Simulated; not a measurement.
# Optical response of a layer of SrGe2N2 (model structure), part 2 of 2

Aim: how much light one layer of SrGe2N2 (model structure) absorbs, and at which energies. The cell was made here by substitution or stacking, whether or not such a phase is known.

DFT, PBE, plane-wave PAW, default files, scalar-relativistic, independent-particle optical response without local fields.

So far: Set-up; Relaxation.

## (3) Ground state and bands

The self-consistent density comes first; it also tells whether there is a gap, which decides the occupations and the need for a Drude term.

This step: DFT, PBE, plane-wave PAW, default files, scalar-relativistic, ground state.

The cell differs from the one that the last finished run ended in (c 34.551 → 20.660 Å).

input.yaml

```yaml
crystal:
  lattice:
    - [3.2843628751, 5.7e-09, 0.0]
    - [-1.6421814425, 2.8443416822, 0.0]
    - [0.0, 0.0, 20.66]
  atoms:
    - { symbol: Sr, position: [0.6666666667, 0.3333333333, 0.5] }
    - { symbol: Ge, position: [0.0, 0.0, 0.363083812] }
    - { symbol: Ge, position: [0.3333333333, 0.6666666667, 0.636916188] }
    - { symbol: "N", position: [0.0, 0.0, 0.584407828] }
    - { symbol: "N", position: [0.3333333333, 0.6666666667, 0.415592172] }
kpoints:
  mp_grid: { grid: [9, 9, 1] }
  band_path:
    path:
      - [0.0, 0.0, 0.0]
      - [0.5, 0.0, 0.0]
      - [0.33333333, 0.33333333, 0.0]
      - [0.0, 0.0, 0.0]
    npoints: 20
scf:
  occupations: { method: fermi_dirac, width: 0.05 }
  n_extra_bands: 9
hamiltonian:
  xc: pbe
  pseudopotentials: { kind: paw }
output:
  forces: true
  stress: true
  populations: true
  write_bands: true
  write_density: true
  write_potential: true
  elf: true
  volumetric_format: npy
```

Run with:

```console
$ dft run input.yaml --threads 4 --pin off --max-ram 8192MiB --backend cpu --events-out ev --progress --plain --runs-dir out
```

Numbers of over 12 decimals in the logs are rounded to 6 here.

The program printed:

```text
[...]
Crystal: 5 atoms, lattice volume = 193.003 Å³
Basis set: ecut = 420 eV, 3837 PW (Γ), exchange–correlation on 48×48×288 points (8 copies of the dense FFT grid, shifted against one another)
Bands: 33, of which v1, the nominal top of the filled ones, is band 24 counted from 1 (23 counted from 0)
Symmetry: 12 space group operations
[...]
k-points: 12 of 81
[...]
SCF iter   1: F=—  HF=-12902.531543 eV  |F-HF|=—  |Δ(HF+E_count)|=         —  Δρ=2.98e-3  dr2=4.51e-2  ethr=1.77e-3  ⟨swp⟩=12.2  Hψ=2646  notcnv=0  defer=6
[...]
SCF iter   9: F=-12902.518790 eV  HF=-12902.518790 eV  |F-HF|=8.22e-10  |Δ(HF+E_count)|=   8.10e-8  Δρ=6.29e-7  dr2=1.22e-9  ethr=3.22e-11  ⟨swp⟩=12.2  Hψ=2700  notcnv=0
SCF 1 converged in 9 iterations: F = -12902.518790 eV  dr2 = 1.22e-9
[...]
NSCF: frozen V_eff on 61 k-points
WARN: The output density's exchange-correlation potential varies sharply where the density is thin. Do not read a vacuum level from v_tot or v_xc, or from such a field of the output density. On a cell that repeats whose density bears no net charge and no dipole along the vacuum's axis use v_es (v_loc + v_h of the components); under efield.dipole_correction with no amplitude use v_es + v_field, which holds any externa [...]
SCF converged after 9 iterations
an eigenvalue changed by more than its tolerance at an iteration that met the thresholds in force, so the SCF went on 1 time: the last check found none over its tolerance
Free energy (F): -12902.518790 eV
[...]
Internal energy: -12902.518790 eV  (E = F + TS)
E sigma→0 (E₀):  -12902.518790 eV
Fermi energy:    1.498054 eV
[...]
--- Forces (eV/Å), atoms counted from 1 ---
  atom   1  Sr     0.00000000     0.00000000     0.00000000
  atom   2  Ge    -0.00000000    -0.00000000    -0.00068863
  atom   3  Ge     0.00000000     0.00000000     0.00068863
  atom   4  N      0.00000000     0.00000000     0.00054740
  atom   5  N     -0.00000000    -0.00000000    -0.00054740
  max |Σ_I F_I| component: 2.31e-18 eV/Å
--- Stress (GPa, compression-positive) ---
       -0.013636       0.000000      -0.000000
       -0.000000      -0.013636       0.000000
       -0.000000      -0.000000       0.004395
  P = ⅓ Tr σ = -0.0076 GPa (-0.076 kbar)
--- Band table (eV; the first three rows and the last of 12) ---
  k-point 0: bands = [... 20 lower, -0.7222, -0.4048, -0.4048, 0.6850, 2.6366, 3.0015, 4.0018, 5.9577, ... 5 higher]
  k-point 1: bands = [... 20 lower, -0.8837, -0.5769, -0.2240, 0.5534, 3.2704, 3.4444, 4.1986, 5.5026, ... 5 higher]
  k-point 2: bands = [... 20 lower, -1.2060, -0.9203, -0.0201, 0.4452, 3.5488, 3.9676, 4.5460, 5.2009, ... 5 higher]
  k-point 11: bands = [... 20 lower, -1.9809, -1.9809, 0.0733, 0.0733, 3.6533, 3.9343, 5.0731, 5.0731, ... 5 higher]
--- Löwdin populations: 5 sites ---
  site symbol       q [e]
     0     Sr      8.3490
     1     Ge     13.6027
     2     Ge     13.6027
     3      N      6.0136
     4      N      6.0136
  spilling = 0.008717 (of n_electrons = 48.000000)
```

Elapsed: 3.3 s, on 4 threads of Arm Neoverse V2, shared host; peak memory 0.56 GiB; 12 s of CPU time.

This step gave:

| Quantity | Value |
| --- | --- |
| free energy | -12902.5188 eV |
| Fermi energy | 1.498 eV |
| gap by band count | 1.687 eV |
| electrons | 48 |
| symmetry operations | 12 |
| gap on the path | 1.621 eV |
| least direct gap on the path | 1.934 eV |

There is a gap, 1.62 eV on the path, so no carriers' term is needed.

The electronic bands at the labelled points (eV, zero at the Fermi level; v1 is the highest filled band, c1 the lowest empty one):

```tsv
point	v4	v3	v2	v1	c1	c2	c3	c4
Γ	-2.22	-1.90	-1.90	-0.81	1.14	1.50	2.50	4.46
M	-3.35	-2.93	-1.98	-1.13	0.81	1.54	1.78	4.50
K	-3.48	-3.48	-1.43	-1.43	2.15	2.44	3.58	3.58
Γ	-2.22	-1.90	-1.90	-0.81	1.14	1.50	2.50	4.46
```

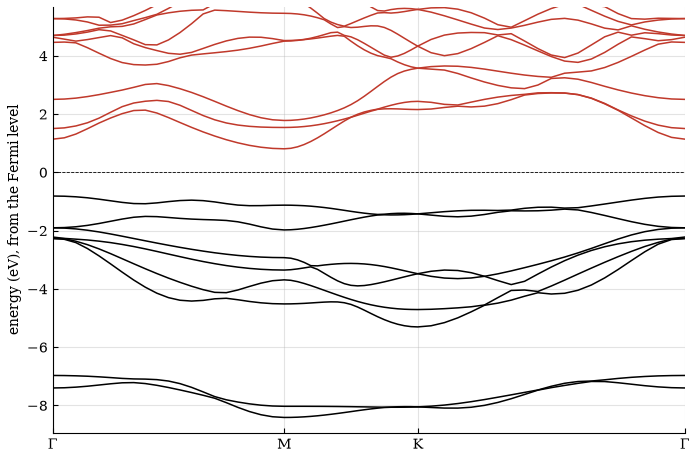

Electronic bands along the path; lines of filled and empty bands in two colours.

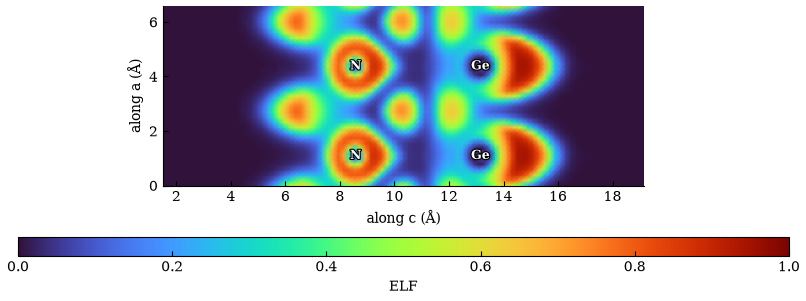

ELF in the ca plane at fractional y = 0.667, with atoms of Ge and N within 0.2 Å of it. It is the smooth field of the valence electrons, not physical close to the nuclei. The far vacuum is left out of the map.

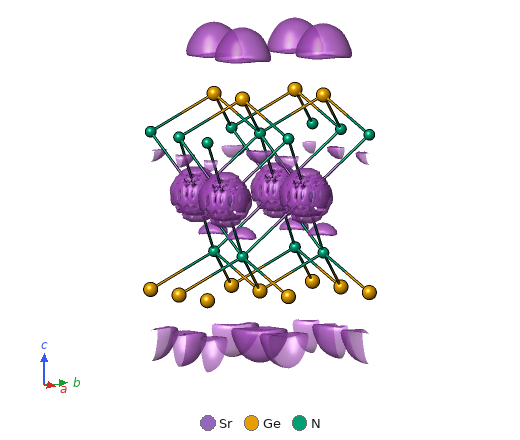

Surface of ELF = 0.85. 2×2×1 cells are drawn. Bonds to atoms that aren't drawn are left out.

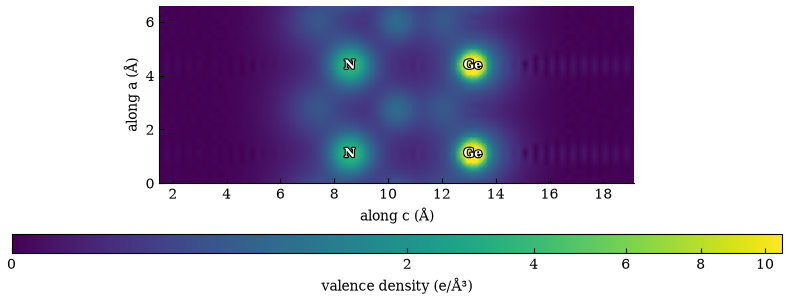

Valence density in the ca plane at fractional y = 0.667, with atoms of Ge and N within 0.2 Å of it. It is the smooth field of the valence electrons, not physical close to the nuclei. The colour scale is stretched toward low values. The far vacuum is left out of the map.

## (4) Spectrum

With the density converged, the vertical transitions are summed over the zone.

This step: DFT, PBE, plane-wave PAW, default files, scalar-relativistic, independent-particle optical response without local fields.

input.yaml, the sections that differ from step 3:

```yaml
kpoints:
  mp_grid: { grid: [9, 9, 1] }
scf:
  occupations: { method: fixed }
output:
  optics:
    e_range: [0, 15]
    de: 0.05
    sigma: 0.15
    nscf_kmesh: { grid: [15, 15, 1] }
    bands: { spectra_wanted_up_to: 15 }
# crystal, hamiltonian: as in step 3
```

The program printed:

```text
[...]
Crystal: 5 atoms, lattice volume = 193.003 Å³
Basis set: ecut = 420 eV, 3837 PW (Γ)
Bands: 29, of which v1, the nominal top of the filled ones, is band 24 counted from 1 (23 counted from 0)
Symmetry: 12 space group operations
[...]
k-points: 12 of 81
[...]
SCF iter   1: F=—  HF=-12902.530786 eV  |F-HF|=—  |Δ(HF+E_count)|=         —  Δρ=3.17e-3  dr2=6.24e-2  ethr=1.77e-3  ⟨swp⟩=6.2  Hψ=1645  notcnv=0  defer=35
[...]
SCF iter  11: F=-12902.518761 eV  HF=-12902.518761 eV  |F-HF|=2.73e-11  |Δ(HF+E_count)|=  6.55e-11  Δρ=1.91e-8  dr2=2.10e-12  ethr=1.00e-12  ⟨swp⟩=14.7  Hψ=1919  notcnv=0
SCF 1 converged in 11 iterations: F = -12902.518761 eV  dr2 = 2.10e-12
[...]
output.optics: what the bands over the 72 summed would add to eps1, eps2 and the energy-loss function is held between a lower and an upper bound (8 Lanczos steps). eps1, eps2 and their loss function (loss_summed_bands) are given on every row as the summed bands alone make them. Along an axis, on a row where the two bounds hold the loss function to about 1 % of the greater of itself and 0.5 % of |1/eps|, its cell (loss_completed) is given, with the completed eps1 and eps2 that it is formed of (a cell that is left empty reads nan in the table and null in the record). The two bounds hold it so along every axis on all 301 rows up to 15.000 eV. [rest of the remark cut]
SCF converged after 11 iterations
Free energy (F): -12902.518761 eV
[...]
Internal energy: -12902.518761 eV  (E = F + TS)
E sigma→0 (E₀):  -12902.518761 eV
Fermi energy:    0.685026 eV
[...]
--- Band table (eV; the first three rows and the last of 12) ---
  k-point 0: bands = [... 20 lower, -0.7222, -0.4048, -0.4048, 0.6850, 2.6367, 3.0016, 4.0018, 5.9549, ... 1 higher]
  k-point 1: bands = [... 20 lower, -0.8837, -0.5768, -0.2239, 0.5534, 3.2705, 3.4445, 4.1986, 5.5029, ... 1 higher]
  k-point 2: bands = [... 20 lower, -1.2060, -0.9203, -0.0201, 0.4452, 3.5489, 3.9677, 4.5461, 5.2011, ... 1 higher]
  k-point 11: bands = [... 20 lower, -1.9808, -1.9808, 0.0734, 0.0734, 3.6533, 3.9344, 5.0732, 5.0732, ... 1 higher]
```

Run time: 23 s. Hardware: 4 threads; peak memory 1.2 GiB.

This step gave:

- static polarisability along x: 6.021 Å
- onset (0.5 % absorbance, or the direct gap if higher): 2.523 eV
- strongest absorbance peak: 4.962 eV
- peak absorbance: 26.11 %
- least direct gap on the mesh: 1.952 eV
- bands summed: 72
- spectra valid up to: 21.57 eV
- program's estimate of the k-sum error in Im epsilon: 0.09 %
- electrons in the f-sum: 23.95

The absorbance of the free sheet, E ∥ x or y has structure finer than the step of the table below, so its rows give means over 1 eV, whole bins alone (the curve runs from 0 to 15 eV). Peaks (eV: height): 3.9: 22.3, 5.0: 26.1, 5.8: 25.2, 6.6: 23.7.

Table of absorbance of the free sheet, E ∥ x or y by photon energy; means over each step:

```tsv
photon energy (eV)	absorbance of the free sheet, E ∥ x or y (%)
1	0
2	0.137
3	9.57
4	20.0
5	22.0
6	20.6
7	16.9
8	11.9
9	8.88
10	8.45
11	4.53
12	4.91
13	5.03
14	4.36
```

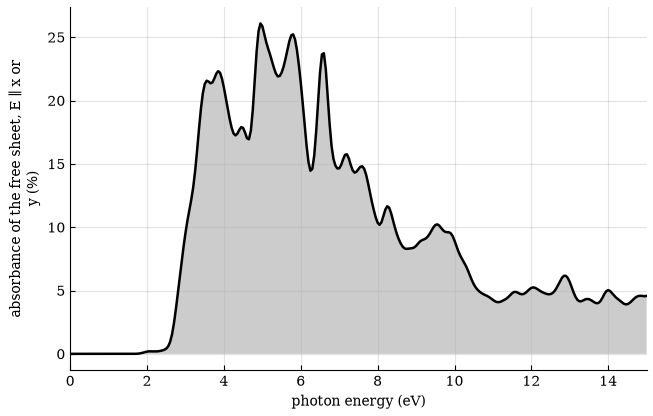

Absorbance of the free sheet, E ∥ x or y against photon energy.

The Im polarisability per area, E ∥ x or y has structure finer than the step of the table below, so its rows give means over 1 eV, whole bins alone (the curve runs from 0 to 15 eV). Peaks (eV: height): 3.5: 12.5, 5.0: 11.6, 6.6: 7.62.

The Im polarisability per area, E ∥ x or y by photon energy; means over each step:

```tsv
photon energy (eV)	Im polarisability per area, E ∥ x or y (Å)
1	0
2	0.0984
3	5.62
4	10.2
5	9.12
6	7.09
7	4.73
8	2.71
9	1.71
10	1.47
11	0.681
12	0.677
13	0.643
14	0.512
```

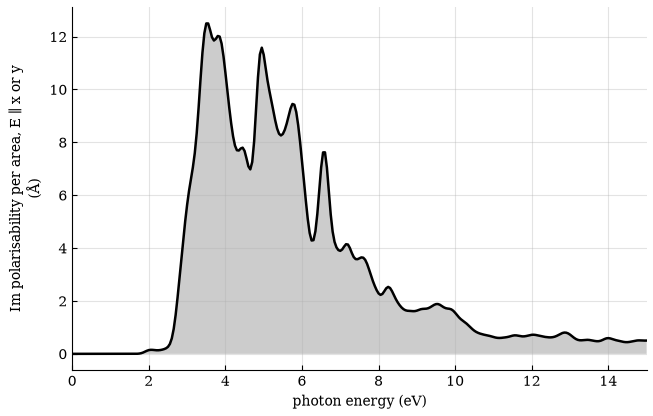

Im polarisability per area, E ∥ x or y, plotted against photon energy.

Re polarisability per area, E ∥ x or y against photon energy:

```tsv
photon energy (eV)	Re polarisability per area, E ∥ x or y (Å)
0	6.02
1	6.36
2	7.86
3	12.7
4	2.04
5	1.17
6	-4.19
7	-3.01
8	-2.86
9	-1.83
10	-2.08
11	-1.43
12	-0.944
13	-0.946
14	-0.615
15	-0.387
```

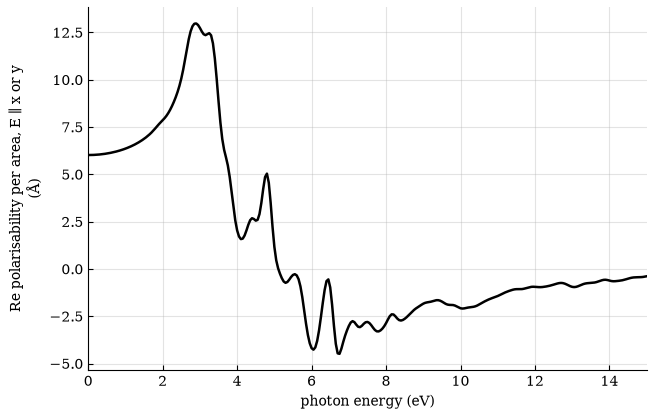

Re polarisability per area, E ∥ x or y against photon energy.

## (5) Static response with local fields

Perturbation theory gives the static response with local fields and the functional's kernel, and it needs no empty bands.

This step: DFT, PBE, plane-wave PAW, default files, scalar-relativistic, static field response by perturbation theory with local fields.

input.yaml, the sections that differ from step 4:

```yaml
crystal:
  lattice:
    - [3.2843628751, 5.7e-09, 0.0]
    - [-1.6421814425, 2.8443416822, 0.0]
    - [0.0, 0.0, 20.66]
  atoms:
    - { symbol: Sr, position: [0.6666666667, 0.3333333333, 0.5] }
    - { symbol: Ge, position: [0.0, 0.0, 0.363083812] }
    - { symbol: Ge, position: [0.3333333333, 0.6666666667, 0.636916188] }
    - { symbol: "N", position: [0.0, 0.0, 0.584407828] }
    - { symbol: "N", position: [0.3333333333, 0.6666666667, 0.415592172] }
  periodic: [true, true, false]
dielectric: {}
# kpoints, scf, hamiltonian: as in step 4
# output: removed
```

The program printed:

```text
[...]
Warning: crystal.symmetry: narrowed to the stabiliser of the run's FFT grids — unitary ops 12 → 6. A dielectric: run reduces its k-points by its symmetry operations and, unless it solves one direction alone, fills in the field directions that it does not solve by them, which is exact only for operations that map its FFT grids onto themselves: under any other, a row that it fills in would bear another direction's share of the grids' error, or an atom's Born charges a like atom's. Excluded: 6 operations. The run can therefore solve more perturbations, solve them on more k-points, or both, and cost more. [rest of the remark cut]
[...]
Crystal: 5 atoms, lattice volume = 328.037 Å³
Basis set: ecut = 420 eV, 6537 PW (Γ), exchange–correlation on 48×48×480 points (8 copies of the dense FFT grid, shifted against one another)
Bands: 29, of which v1, the nominal top of the filled ones, is band 24 counted from 1 (23 counted from 0)
Symmetry: 12 space group operations
k-points: 25 of 81 (irreducible under 2 space group operations, time reversal used)
[...]
SCF iter   1: F=—  HF=-12902.531433 eV  |F-HF|=—  |Δ(HF+E_count)|=         —  Δρ=2.42e-3  dr2=6.03e-2  ethr=1.77e-3  ⟨swp⟩=9.3  Hψ=4332  notcnv=0  defer=70
[...]
SCF iter  10: F=-12902.518843 eV  HF=-12902.518843 eV  |F-HF|=3.06e-10  |Δ(HF+E_count)|=   7.54e-9  Δρ=8.17e-8  dr2=2.44e-11  ethr=1.00e-12  ⟨swp⟩=20.7  Hψ=6116  notcnv=0
SCF 1 converged in 10 iterations: F = -12902.518843 eV  dr2 = 2.44e-11
[...]
DFPT response loops at Γ: preconditioner auto → none (the input reference at scf.mixing.eps_inf says where Resta's filter doesn't serve); β = 0.50; Broyden in place of MSR1
── the response to a field inside a basis, on 10×10×1 k-points: an SCF that follows is theirs, and a resumed run solves both again ──
Bands: 25, of which v1, the nominal top of the filled ones, is band 24 counted from 1 (23 counted from 0)
k-points: 30 of 100 (irreducible under 2 space group operations, time reversal used)
[...]
Eigensolver: Dense (30 Hₖ)
SCF iter   1: F=—  HF=-12902.500127 eV  |F-HF|=—  |Δ(HF+E_count)|=         —  Δρ=1.01e-4  dr2=8.52e-6  ethr=1.00e-1
[...]
SCF iter   5: F=-12902.500134 eV  HF=-12902.500134 eV  |F-HF|=5.02e-9  |Δ(HF+E_count)|=   1.09e-8  Δρ=2.39e-6  dr2=1.11e-8  ethr=8.06e-10
SCF 1 converged in 5 iterations: F = -12902.500134 eV  dr2 = 1.11e-8
[...]
SCF converged after 10 iterations
Free energy (F): -12902.518843 eV
[...]
Internal energy: -12902.518843 eV  (E = F + TS)
E sigma→0 (E₀):  -12902.518843 eV
Fermi energy:    -5.614448 eV
[...]
--- Band table (eV; the first three rows and the last of 25) ---
  k-point 0: bands = [... 20 lower, -7.0216, -6.7043, -6.7043, -5.6144, -3.6627, -3.2979, -2.2975, -0.2811, ... 1 higher]
  k-point 1: bands = [... 20 lower, -7.1831, -6.8762, -6.5233, -5.7460, -3.0289, -2.8550, -2.1008, -0.7996, ... 1 higher]
  k-point 2: bands = [... 20 lower, -7.5054, -7.2197, -6.3194, -5.8542, -2.7505, -2.3317, -1.7534, -1.0989, ... 1 higher]
  k-point 24: bands = [... 20 lower, -8.6137, -8.2181, -6.1208, -6.1165, -2.3575, -2.1791, -1.8777, -1.3764, ... 1 higher]
--- Dielectric response (ions clamped): 3 representative field directions + reference, inside a basis on a mesh of 100 k-points (Σ response iterations 21) ---
  ε∞ (high-frequency dielectric tensor):
        3.025841     0.000000    -0.000000
        0.000000     3.025841    -0.000000
       -0.000000    -0.000000     1.226003
  α∞ (the layer's polarisability for a field applied outside it; Å, Gaussian; ε∞ is over the cell's 35.115 Å):
        5.660895     0.000000    -0.000000
        0.000000     5.660895    -0.000000
       -0.000000    -0.000000     0.631529
  Born effective charges Z* (e; rows j = field, columns β = displacement):
    site 0:
         2.09026    0.00000   -0.00000
         0.00000    2.09026    0.00000
         0.00000    0.00000    0.40344
    site 1:
         2.46237    0.00000    0.00000
         0.00000    2.46237   -0.00000
         0.00000   -0.00000    0.15306
    site 2:
         2.46237    0.00000    0.00000
         0.00000    2.46237   -0.00000
         0.00000   -0.00000    0.15306
    site 3:
        -3.50750   -0.00000    0.00000
        -0.00000   -3.50750    0.00000
        -0.00000    0.00000   -0.35478
    site 4:
        -3.50750   -0.00000    0.00000
        -0.00000   -3.50750    0.00000
        -0.00000    0.00000   -0.35478
  Z* charge neutrality: 8.680e-3 e pre-enforcement
  solved inside a basis spanned on kpoints, on 10×10×1 k-points, its susceptibility summed on 14×14×1: ε∞ is read to err by 1.3e-2, Z* by 2.0e-2 e (field_mesh: kpoints solves on kpoints); Z* is corrected for what the basis lacks
```

Run time: 51 s. Hardware: 4 threads; peak memory 1.6 GiB; 3.2 min of CPU time.

Read-outs, printed or worked out from the files:

```
static polarisability along x : 5.661 Å
```

Polarisability per area with local fields (Å):

```
5.66 0.00 0.00
0.00 5.66 0.00
0.00 0.00 0.63
```

Diagonal elements. Born, by row:

```tsv
atom	Z*xx (e)	Z*yy (e)	Z*zz (e)
Sr1	2.09	2.09	0.403
Ge2	2.462	2.462	0.153
Ge3	2.462	2.462	0.153
N4	-3.507	-3.507	-0.355
N5	-3.507	-3.507	-0.355
```

The principal values of the polarisability per area with local fields are 0.63, 5.66 and 5.66 Å.

## (6) Outcome

* gap on the path: 1.62 eV
* least direct gap on the path: 1.93 eV
* static polarisability along x: 6.02 Å
* onset (0.5 % absorbance, or the direct gap if higher): 2.52 eV
* strongest absorbance peak: 4.96 eV
* peak absorbance: 26.1 %
* static polarisability along x (static response with local fields): 5.66 Å

At this level (PBE, independent particles) the SrGe2N2 sheet has a static in-plane polarisability of 6.02 Å (5.66 Å with local fields) and absorbs 0.2 % of green light at normal incidence. The gap is indirect (1.62 eV), so absorption without phonons can begin only at the direct gap of 1.93 eV. The absorbance passes 0.5 % only at 2.52 eV, 0.57 eV above the least direct gap: the lowest transitions are weak or forbidden for this polarisation, or few states take part. In the base run the highest peak of the absorbance is 26.1 % of normally incident light, at 4.96 eV (E ∥ x, up to 15 eV). With local fields and the functional's kernel the static response is 5.66 against 6.02 for independent particles (-6 %). In the base spectrum excitons and phonon-assisted transitions are missing, and so are local fields; PBE gaps are as a rule too small, which pulls the onset down and the polarisability up. In the base run ε includes the program's bounded estimate of what the bands above those summed add. In the base run the cell is 20.7 Å high, and the in-plane polarisability is (ε − 1) times that height over 4π; a run in another cell uses its own height.

[Logs are printed without paths, hosts, clocks, repeated set-up lines and the standing remarks that a program may print on its own settings, such as how far it seeks lower states.]

[Hosts, paths, dates, database ids (printed as entryN), source tags and the programs' standing remarks are cut or masked in the printed files.]
